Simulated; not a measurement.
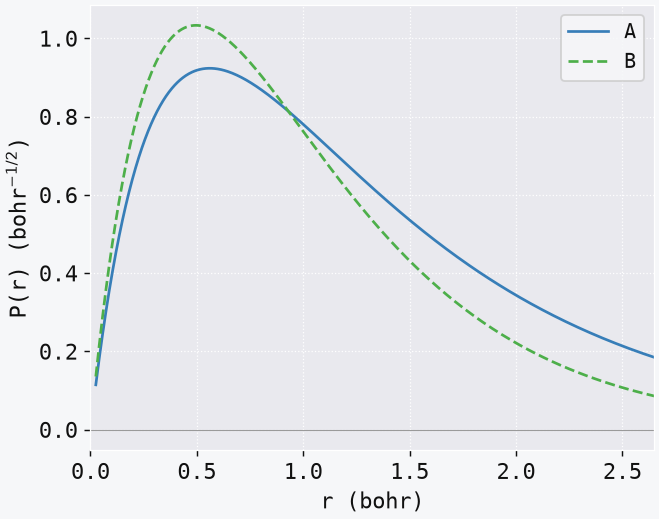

Two charge states of helium were computed: He in 1s2; He⁺ in 1s1 (high spin). The calculation used the in-house radial solver at this level: non-relativistic Kohn-Sham, PBE, spin-polarised, spherical densities, point nucleus.

The plot shows P(r) = r R(r) of the 1s up orbital in both runs.

### Which curve belongs to which run?

A is He in 1s2 (⟨r⟩ = 0.946 bohr, eigenvalue −15.8 eV); B is He⁺ in 1s1 (high spin) (⟨r⟩ = 0.761 bohr, eigenvalue −42.0 eV). Fewer electrons screen less, so the orbital shrinks.

Of two timed runs behind this, the shorter took 0.05 s of wall time and the longer 5.1 s, on one thread (processor not recorded).
